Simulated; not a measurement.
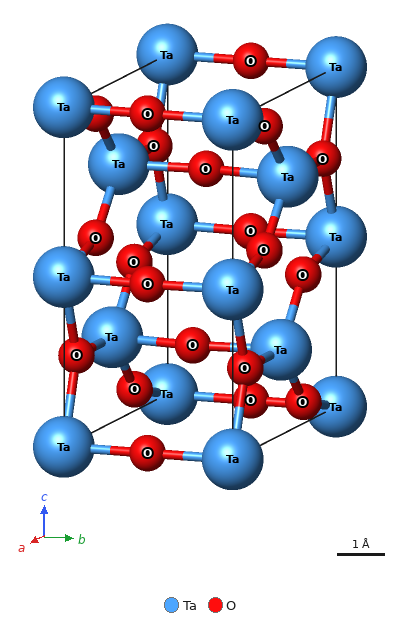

The input geometry (ball-and-stick view of the cell of the calculation, seen slightly off an axis). An atom can appear more than once, as a periodic image. Near neighbours in the periodic cell (some may lie outside the picture): Ta has 6 O at 1.94 to 2.03 Å; Ta has 5 O at 1.93 to 2.16 Å; O has 2 Ta at 1.93 to 2.03 Å; O has 3 Ta at 2.01 to 2.16 Å.

Geometry relaxation, with input and output: Ta$_{2}$O$_{5}$ (part 1 of 3)

The run: geometry relaxation of Ta$_{2}$O$_{5}$ (Pm, 14 atoms in the cell). Method and program: DFT r2SCAN, scalar-relativistic, plane waves, PAW, no spin polarisation.

The structure derives from a Materials Project entry. It belongs to a series of runs on one base structure; here: the database's cell, atoms relaxed.

Input file:
```yaml
crystal:
  lattice:
    - [6.2273640003, 0.0, 0.0]
    - [0.0, 3.875383, 0.0]
    - [-0.0001327687, 0.0, 7.4248739991]
  atoms:
    - { symbol: Ta, position: [0.002232, 0.0, 0.000283] }
    - { symbol: Ta, position: [0.002759, 0.0, 0.50068] }
    - { symbol: Ta, position: [0.534189, 0.0, 0.250328] }
    - { symbol: Ta, position: [0.470802, 0.0, 0.750313] }
    - { symbol: O, position: [0.008574, 0.5, 0.001155] }
    - { symbol: O, position: [0.008883, 0.5, 0.499089] }
    - { symbol: O, position: [0.56989, 0.5, 0.250488] }
    - { symbol: O, position: [0.441352, 0.5, 0.750515] }
    - { symbol: O, position: [0.318765, 0.0, 0.063494] }
    - { symbol: O, position: [0.880461, 0.0, 0.250437] }
    - { symbol: O, position: [0.695155, 0.0, 0.568296] }
    - { symbol: O, position: [0.320253, 0.0, 0.438689] }
    - { symbol: O, position: [0.127957, 0.0, 0.750441] }
    - { symbol: O, position: [0.693729, 0.0, 0.933793] }
basis:
  ecutwfc: 500
kpoints:
  mp_grid: { grid: [4, 6, 4] }
hamiltonian:
  xc: r2scan
scf:
  occupations: { method: gaussian, width: 0.02 }
output:
  forces: true
  stress: true
  eigenvalues: true
relax:
  adjacent_minimum: "off"
  f_tol: 0.01
  max_steps: 40
```

Run as:
```bash
dft run input.yaml --threads 4 --pin off --max-ram 10240MiB --backend cpu --events-out ev --progress --plain --runs-dir out
```

The program's output:
```
Warning: output.stress: scf.convergence.dr2_threshold = 1e-7 eV (the SCF's general default) is looser than the 1.4e-9 eV advised for a printed stress (1e-10 eV for each atom of the cell: 14). What an SCF threshold leaves in a stress goes as its square root, and in the free energy as the threshold itself, and one threshold admits the most on a small cell: of the crystals measured, under no hybrid functional and no lock of the moments, on runs that ended without the residual-converged pass, on stresses that held no estimate of that error, the worst erred by over 100 MPa in a component at 1e-7 eV an atom and by under 5 at 1e-10. Every solve of this run answers to scf.convergence.dr2_threshold, and the tensor of one is reported: a single SCF on the reported geometry and on this run's grids (its basis.xc_grid and basis.ecutrho_ratio typed), with scf.convergence.dr2_threshold at 1.4e-9 eV or tighter, prints it and tightens no other solve. Else set scf.convergence.dr2_threshold to 1.4e-9 eV or tighter. The threshold is an SCF's pass mark: one that does not reach it within its budget of iterations ends unconverged, or closes short of it on a stop that the run arms, and scf.convergence.dr2_threshold's page says what that costs each kind of run
Engine: dft, x86_64-unknown-linux-gnu
Pseudopotentials: kind: paw
Pseudopotential: Ta, paw, valence charge 13, recommended cutoff 500 eV (meta_gga), Ta.paw
Pseudopotential: O, paw, valence charge 6, recommended cutoff 500 eV (meta_gga), O.paw
Functional definition: r2SCAN
  parameter k0 = 0.174
  parameter k1 = 0.065
  parameter a1 = 4.9479
  exchange = r2scan_x(k0 = k0, k1 = k1, a1 = a1)
  correlation = r2scan_c
Crystal: 14 atoms, lattice volume = 179.188 Å³
Basis set: ecut = 500 eV, 4539 PW (Γ), exchange–correlation on 192×120×240 points (64 copies of the dense FFT grid, shifted against one another)
Bands: 70, of which v1, the nominal top of the filled ones, is band 56 counted from 1 (55 counted from 0)
Symmetry: 2 space group operations
Space group: Pm (ITA 6), of the structure as read, at distance tolerance 5.6e-5 Å
k-points: 40 of 96 (time reversal used)
Non-local potential: Ta, projectors of the file, l = 0: 3, l = 1: 2, l = 2: 2, l = 3: 1
Non-local potential: O, projectors of the file, l = 0: 2, l = 1: 2, l = 2: 1
PAW form: soft (Blöchl's): semilocal exchange-correlation on the pseudo side does not see the compensation charge
PAW frozen core: Ta, regenerated for the run's functional (the file was generated under x = pbe(κ = 0.804, μ = 0.2195149727645171), c = pbe(β = 0.06672455060314922))
PAW frozen core: O, regenerated for the run's functional (the file was generated under x = pbe(κ = 0.804, μ = 0.2195149727645171), c = pbe(β = 0.06672455060314922))
PAW one-centre angular grid: Ta, 590 points (default); XC on 160 Gauss nodes
PAW one-centre angular grid: O, 302 points (default); XC on 160 Gauss nodes
Initial density: superposition of atomic densities (neutral atoms: chi_scale 0, normalization atom), corrected by the library's trained network
Initial wavefunctions: pseudopotential atomic-orbital guess
Functional: x = r2scan, c = r2scan; τ floored in thin density (d = 2e-4 eV/Å³)
SCF iter   1: F=—  HF=-45479.532575 eV  |F-HF|=—  |Δ(HF+E_count)|=         —  Δρ=1.19e-2  dr2=3.12e-1  dr2_τ=8.91e-1  ethr=1.77e-3  ⟨swp⟩=6.0  Hψ=10561  notcnv=0  defer=63
preconditioner: auto → Resta (q_TF=auto, 2.523 Å⁻¹)  ε∞=5.2  [insulator: Δε(μ)=2.630 eV  Ē_g=12.048 eV  σ=0.020 eV  W_gap=1.00  n_scr=42 (ndim 8)  ℏωp=24.8 eV  f_vac=0.091  D(μ)=0.00/eV (n_scr^D=0)  ε∞_Penn≈5.2]
SCF iter   2: F=—  HF=-45479.661187 eV  |F-HF|=—  |Δ(HF+E_count)|=   1.29e-1  Δρ=5.99e-3  dr2=3.21e-2  dr2_τ=1.52e-2  ethr=2.79e-4  ⟨swp⟩=2.0  Hψ=5073  notcnv=0  defer=259
SCF iter   3: F=—  HF=-45479.661096 eV  |F-HF|=—  |Δ(HF+E_count)|=   9.07e-5  Δρ=2.52e-3  dr2=9.20e-3  dr2_τ=8.53e-4  ethr=2.87e-5  ⟨swp⟩=3.1  Hψ=4441  notcnv=0  defer=259
SCF iter   4: F=—  HF=-45479.660584 eV  |F-HF|=—  |Δ(HF+E_count)|=   5.12e-4  Δρ=5.08e-4  dr2=4.04e-4  dr2_τ=6.31e-5  ethr=8.22e-6  ⟨swp⟩=2.1  Hψ=4017  notcnv=0  defer=259
SCF iter   5: F=—  HF=-45479.660502 eV  |F-HF|=—  |Δ(HF+E_count)|=   8.21e-5  Δρ=2.26e-4  dr2=1.18e-4  dr2_τ=1.32e-5  ethr=3.61e-7  ⟨swp⟩=2.0  Hψ=4301  notcnv=0  defer=259
SCF iter   6: F=—  HF=-45479.660502 eV  |F-HF|=—  |Δ(HF+E_count)|=   3.01e-7  Δρ=8.25e-5  dr2=1.32e-5  dr2_τ=1.21e-6  ethr=1.06e-7  ⟨swp⟩=2.0  Hψ=4111  notcnv=0  defer=259
SCF iter   7: F=—  HF=-45479.660504 eV  |F-HF|=—  |Δ(HF+E_count)|=   1.71e-6  Δρ=4.61e-5  dr2=3.18e-6  dr2_τ=4.34e-7  ethr=2.23e-9  ⟨swp⟩=11.5  Hψ=12750  notcnv=0
SCF iter   8: F=-45479.660504 eV  HF=-45479.660504 eV  |F-HF|=1.24e-7  |Δ(HF+E_count)|=   2.09e-7  Δρ=1.48e-5  dr2=3.92e-7  dr2_τ=3.87e-8  ethr=2.23e-9  ⟨swp⟩=5.8  Hψ=9742  notcnv=0
SCF 1 converged in 8 iterations: F = -45479.660504 eV  dr2 = 3.92e-7
  greatest PAW one-centre occupation: 0.998 electrons in one spin orbital (limit 2), on the Ta atom at site 2 (counted from 0), in its partial waves of l = 0
relax step   1: F+E_penalty+E_count = -45479.66050367 eV  Δ(F+E_penalty+E_count) = +0.000e0 eV  max|allowed force component| = 2.732e-1 eV/Å  Δτ_max = 0.0000 Å  (8 SCF iters, dr2 threshold 2.50e-6 eV, accepted)
Initial density: handed on by an earlier stage of this run
Initial wavefunctions: those handed on with the density
iter 1 solved again at ethr=1.74e-6 eV; its pass at ethr=3.10e-3 eV (dr2=1.95e-3 eV) is discarded
SCF iter   1: F=—  HF=-45479.659651 eV  |F-HF|=—  |Δ(HF+E_count)|=         —  Δρ=1.40e-3  dr2=2.16e-3  dr2_τ=6.07e-2  ethr=1.74e-6  ⟨swp⟩=2.0  Hψ=8361  notcnv=0  defer=267
preconditioner: auto → Resta (q_TF=auto, 2.523 Å⁻¹)  ε∞=5.4  [insulator: Δε(μ)=2.432 eV  Ē_g=11.866 eV  σ=0.020 eV  W_gap=1.00  n_scr=42 (ndim 8)  ℏωp=24.8 eV  f_vac=0.091  D(μ)=0.00/eV (n_scr^D=0)  ε∞_Penn≈5.4]
SCF iter   2: F=—  HF=-45479.667422 eV  |F-HF|=—  |Δ(HF+E_count)|=   7.77e-3  Δρ=7.49e-4  dr2=6.62e-4  dr2_τ=5.48e-5  ethr=1.74e-6  ⟨swp⟩=2.0  Hψ=4907  notcnv=0  defer=267
SCF iter   3: F=—  HF=-45479.667378 eV  |F-HF|=—  |Δ(HF+E_count)|=   4.37e-5  Δρ=1.92e-4  dr2=3.98e-5  dr2_τ=1.44e-5  ethr=5.91e-7  ⟨swp⟩=2.0  Hψ=3792  notcnv=0  defer=267
SCF iter   4: F=—  HF=-45479.667401 eV  |F-HF|=—  |Δ(HF+E_count)|=   2.25e-5  Δρ=8.09e-5  dr2=6.56e-6  dr2_τ=9.04e-7  ethr=3.55e-8  ⟨swp⟩=2.0  Hψ=4609  notcnv=0  defer=267
SCF iter   5: F=-45479.667403 eV  HF=-45479.667405 eV  |F-HF|=1.46e-6  |Δ(HF+E_count)|=   3.68e-6  Δρ=4.68e-5  dr2=3.10e-6  dr2_τ=4.25e-7  ethr=4.17e-9  ⟨swp⟩=10.7  Hψ=12429  notcnv=0
SCF 2 converged in 5 iterations: F = -45479.667403 eV  dr2 = 3.10e-6
relax step   2: F+E_penalty+E_count = -45479.66740314 eV  Δ(F+E_penalty+E_count) = -6.899e-3 eV  max|allowed force component| = 1.938e-1 eV/Å  Δτ_max = 0.0220 Å  (5 SCF iters, dr2 threshold 4.67e-6 eV, accepted)
SCF iter   1: F=—  HF=-45479.667581 eV  |F-HF|=—  |Δ(HF+E_count)|=         —  Δρ=8.88e-4  dr2=1.61e-3  dr2_τ=1.85e-2  ethr=5.63e-6  ⟨swp⟩=2.9  Hψ=6098  notcnv=0  defer=269
preconditioner: auto → Resta (q_TF=auto, 2.523 Å⁻¹)  ε∞=5.4  [insulator: Δε(μ)=2.433 eV  Ē_g=11.879 eV  σ=0.020 eV  W_gap=1.00  n_scr=42 (ndim 8)  ℏωp=24.8 eV  f_vac=0.091  D(μ)=0.00/eV (n_scr^D=0)  ε∞_Penn≈5.4]
SCF iter   2: F=—  HF=-45479.669559 eV  |F-HF|=—  |Δ(HF+E_count)|=   1.98e-3  Δρ=4.62e-4  dr2=3.65e-4  dr2_τ=2.57e-5  ethr=1.44e-6  ⟨swp⟩=2.0  Hψ=5533  notcnv=0  defer=268
SCF iter   3: F=—  HF=-45479.669498 eV  |F-HF|=—  |Δ(HF+E_count)|=   6.12e-5  Δρ=1.44e-4  dr2=3.18e-5  dr2_τ=7.19e-6  ethr=3.26e-7  ⟨swp⟩=2.0  Hψ=3971  notcnv=0  defer=268
SCF iter   4: F=—  HF=-45479.669502 eV  |F-HF|=—  |Δ(HF+E_count)|=   4.27e-6  Δρ=6.84e-5  dr2=6.23e-6  dr2_τ=1.04e-6  ethr=2.84e-8  ⟨swp⟩=2.0  Hψ=4118  notcnv=0  defer=268
SCF iter   5: F=-45479.669503 eV  HF=-45479.669503 eV  |F-HF|=7.59e-8  |Δ(HF+E_count)|=   7.81e-7  Δρ=2.54e-5  dr2=9.54e-7  dr2_τ=1.08e-7  ethr=2.10e-9  ⟨swp⟩=10.0  Hψ=12319  notcnv=0
SCF 3 converged in 5 iterations: F = -45479.669503 eV  dr2 = 9.54e-7
relax step   3: F+E_penalty+E_count = -45479.66950332 eV  Δ(F+E_penalty+E_count) = -2.100e-3 eV  max|allowed force component| = 9.029e-2 eV/Å  Δτ_max = 0.0074 Å  (5 SCF iters, dr2 threshold 2.35e-6 eV, accepted)
iter 1 solved again at ethr=1.66e-4 eV; its pass at ethr=3.10e-3 eV (dr2=1.86e-1 eV) is discarded
SCF iter   1: F=—  HF=-45479.476475 eV  |F-HF|=—  |Δ(HF+E_count)|=         —  Δρ=1.26e-2  dr2=1.88e-1  dr2_τ=3.87e0  ethr=1.66e-4  ⟨swp⟩=1.1  Hψ=10262  notcnv=0  defer=260
preconditioner: auto → Resta (q_TF=auto, 2.523 Å⁻¹)  ε∞=5.4  [insulator: Δε(μ)=2.431 eV  Ē_g=11.846 eV  σ=0.020 eV  W_gap=1.00  n_scr=42 (ndim 8)  ℏωp=24.8 eV  f_vac=0.091  D(μ)=0.00/eV (n_scr^D=0)  ε∞_Penn≈5.4]
SCF iter   2: F=—  HF=-45479.677070 eV  |F-HF|=—  |Δ(HF+E_count)|=   2.01e-1  Δρ=6.69e-3  dr2=4.92e-2  dr2_τ=5.64e-3  ethr=1.66e-4  ⟨swp⟩=2.2  Hψ=4896  notcnv=0  defer=260
SCF iter   3: F=—  HF=-45479.680948 eV  |F-HF|=—  |Δ(HF+E_count)|=   3.88e-3  Δρ=3.03e-3  dr2=1.27e-2  dr2_τ=2.15e-3  ethr=4.39e-5  ⟨swp⟩=2.0  Hψ=4368  notcnv=0  defer=280
SCF iter   4: F=—  HF=-45479.680677 eV  |F-HF|=—  |Δ(HF+E_count)|=   2.72e-4  Δρ=8.76e-4  dr2=8.48e-4  dr2_τ=1.11e-4  ethr=1.13e-5  ⟨swp⟩=2.0  Hψ=4353  notcnv=0  defer=280
SCF iter   5: F=—  HF=-45479.681100 eV  |F-HF|=—  |Δ(HF+E_count)|=   4.23e-4  Δρ=4.08e-4  dr2=1.90e-4  dr2_τ=1.46e-5  ethr=7.57e-7  ⟨swp⟩=2.1  Hψ=3953  notcnv=0  defer=280
SCF iter   6: F=—  HF=-45479.681212 eV  |F-HF|=—  |Δ(HF+E_count)|=   1.12e-4  Δρ=1.10e-4  dr2=2.01e-5  dr2_τ=2.66e-6  ethr=1.70e-7  ⟨swp⟩=2.0  Hψ=4084  notcnv=0  defer=280
SCF iter   7: F=—  HF=-45479.681211 eV  |F-HF|=—  |Δ(HF+E_count)|=   6.35e-7  Δρ=4.93e-5  dr2=4.86e-6  dr2_τ=4.96e-7  ethr=1.79e-8  ⟨swp⟩=2.0  Hψ=4076  notcnv=0  defer=280
SCF iter   8: F=-45479.681211 eV  HF=-45479.681212 eV  |F-HF|=9.21e-8  |Δ(HF+E_count)|=   3.25e-7  Δρ=1.41e-5  dr2=6.18e-7  dr2_τ=2.61e-8  ethr=1.58e-9  ⟨swp⟩=10.7  Hψ=11938  notcnv=0
SCF 4 converged in 8 iterations: F = -45479.681211 eV  dr2 = 6.18e-7
  greatest PAW one-centre occupation: 0.998 electrons in one spin orbital (limit 2), on the Ta atom at site 3 (counted from 0), in its partial waves of l = 0
relax step   4: F+E_penalty+E_count = -45479.68121148 eV  Δ(F+E_penalty+E_count) = -1.171e-2 eV  max|allowed force component| = 2.174e-1 eV/Å  Δτ_max = 0.1412 Å  (8 SCF iters, dr2 threshold 1.77e-6 eV, accepted)
SCF iter   1: F=—  HF=-45479.252326 eV  |F-HF|=—  |Δ(HF+E_count)|=         —  Δρ=1.69e-2  dr2=3.43e-1  dr2_τ=6.78e0  ethr=3.00e-3  ⟨swp⟩=5.0  Hψ=7169  notcnv=0  defer=65
preconditioner: auto → Resta (q_TF=auto, 2.523 Å⁻¹)  ε∞=5.4  [insulator: Δε(μ)=2.475 eV  Ē_g=11.825 eV  σ=0.020 eV  W_gap=1.00  n_scr=42 (ndim 8)  ℏωp=24.8 eV  f_vac=0.089  D(μ)=0.00/eV (n_scr^D=0)  ε∞_Penn≈5.4]
SCF iter   2: F=—  HF=-45479.637464 eV  |F-HF|=—  |Δ(HF+E_count)|=   3.85e-1  Δρ=8.78e-3  dr2=8.22e-2  dr2_τ=1.04e-2  ethr=3.07e-4  ⟨swp⟩=2.1  Hψ=5335  notcnv=0  defer=303
SCF iter   3: F=—  HF=-45479.646477 eV  |F-HF|=—  |Δ(HF+E_count)|=   9.01e-3  Δρ=3.80e-3  dr2=1.96e-2  dr2_τ=3.19e-3  ethr=7.34e-5  ⟨swp⟩=2.0  Hψ=4339  notcnv=0  defer=303
SCF iter   4: F=—  HF=-45479.646635 eV  |F-HF|=—  |Δ(HF+E_count)|=   1.59e-4  Δρ=1.16e-3  dr2=1.54e-3  dr2_τ=1.75e-4  ethr=1.75e-5  ⟨swp⟩=2.0  Hψ=4342  notcnv=0  defer=303
SCF iter   5: F=—  HF=-45479.647320 eV  |F-HF|=—  |Δ(HF+E_count)|=   6.85e-4  Δρ=5.43e-4  dr2=3.37e-4  dr2_τ=2.50e-5  ethr=1.37e-6  ⟨swp⟩=2.6  Hψ=4508  notcnv=0  defer=303
SCF iter   6: F=—  HF=-45479.647500 eV  |F-HF|=—  |Δ(HF+E_count)|=   1.80e-4  Δρ=2.13e-4  dr2=7.32e-5  dr2_τ=1.10e-5  ethr=3.01e-7  ⟨swp⟩=2.0  Hψ=4008  notcnv=0  defer=303
SCF iter   7: F=-45479.647490 eV  HF=-45479.647490 eV  |F-HF|=3.57e-7  |Δ(HF+E_count)|=   1.01e-5  Δρ=5.79e-5  dr2=7.69e-6  dr2_τ=5.48e-7  ethr=9.16e-9  ⟨swp⟩=10.3  Hψ=13833  notcnv=0
SCF 5 converged in 7 iterations: F = -45479.647490 eV  dr2 = 7.69e-6
relax step   5: F+E_penalty+E_count = -45479.64749033 eV  Δ(F+E_penalty+E_count) = +3.372e-2 eV  max|allowed force component| = 6.462e-1 eV/Å  Δτ_max = 0.1873 Å  (7 SCF iters, dr2 threshold 1.03e-5 eV, rejected (line search))
SCF iter   1: F=—  HF=-45479.594936 eV  |F-HF|=—  |Δ(HF+E_count)|=         —  Δρ=8.79e-3  dr2=9.40e-2  dr2_τ=1.89e0  ethr=8.30e-4  ⟨swp⟩=4.1  Hψ=6238  notcnv=0  defer=293
preconditioner: auto → Resta (q_TF=auto, 2.523 Å⁻¹)  ε∞=5.4  [insulator: Δε(μ)=2.463 eV  Ē_g=11.864 eV  σ=0.020 eV  W_gap=1.00  n_scr=42 (ndim 8)  ℏωp=24.8 eV  f_vac=0.089  D(μ)=0.00/eV (n_scr^D=0)  ε∞_Penn≈5.4]
SCF iter   2: F=—  HF=-45479.716291 eV  |F-HF|=—  |Δ(HF+E_count)|=   1.21e-1  Δρ=4.68e-3  dr2=2.64e-2  dr2_τ=2.49e-3  ethr=8.39e-5  ⟨swp⟩=2.5  Hψ=5610  notcnv=0  defer=297
SCF iter   3: F=—  HF=-45479.715686 eV  |F-HF|=—  |Δ(HF+E_count)|=   6.05e-4  Δρ=1.80e-3  dr2=4.10e-3  dr2_τ=8.17e-4  ethr=2.36e-5  ⟨swp⟩=2.2  Hψ=4340  notcnv=0  defer=297
SCF iter   4: F=—  HF=-45479.716033 eV  |F-HF|=—  |Δ(HF+E_count)|=   3.47e-4  Δρ=6.57e-4  dr2=4.60e-4  dr2_τ=7.88e-5  ethr=3.66e-6  ⟨swp⟩=2.0  Hψ=4235  notcnv=0  defer=297
SCF iter   5: F=—  HF=-45479.716231 eV  |F-HF|=—  |Δ(HF+E_count)|=   1.99e-4  Δρ=3.31e-4  dr2=1.16e-4  dr2_τ=1.03e-5  ethr=4.11e-7  ⟨swp⟩=2.0  Hψ=3765  notcnv=0  defer=297
SCF iter   6: F=—  HF=-45479.716299 eV  |F-HF|=—  |Δ(HF+E_count)|=   6.77e-5  Δρ=8.17e-5  dr2=9.23e-6  dr2_τ=1.15e-6  ethr=1.04e-7  ⟨swp⟩=2.0  Hψ=4078  notcnv=0  defer=297
SCF iter   7: F=—  HF=-45479.716169 eV  |F-HF|=—  |Δ(HF+E_count)|=   1.30e-4  Δρ=4.45e-5  dr2=3.12e-6  dr2_τ=3.71e-7  ethr=8.24e-9  ⟨swp⟩=2.0  Hψ=4198  notcnv=0  defer=297
SCF iter   8: F=—  HF=-45479.716169 eV  |F-HF|=—  |Δ(HF+E_count)|=   2.48e-9  Δρ=1.49e-5  dr2=4.80e-7  dr2_τ=2.34e-8  ethr=2.78e-9  ⟨swp⟩=2.0  Hψ=3767  notcnv=0  defer=297
SCF iter   9: F=-45479.716169 eV  HF=-45479.716169 eV  |F-HF|=1.29e-8  |Δ(HF+E_count)|=   5.89e-8  Δρ=4.79e-6  dr2=4.94e-8  dr2_τ=2.92e-9  ethr=8.93e-11  ⟨swp⟩=12.1  Hψ=12404  notcnv=0
SCF 6 converged in 9 iterations: F = -45479.716169 eV  dr2 = 4.94e-8
relax step   6: F+E_penalty+E_count = -45479.71616933 eV  Δ(F+E_penalty+E_count) = -3.496e-2 eV  max|allowed force component| = 3.120e-1 eV/Å  Δτ_max = 0.0936 Å  (9 SCF iters, accepted)
```

Timing: the r2SCAN relaxation behind this (14 atoms in its input) took 7.8 min (wall time) on 4 threads of Intel Xeon at 2.5 GHz (Skylake/Cascade Lake), with a peak memory of 1.2 GiB. The host was shared with other jobs. The program was a development build.
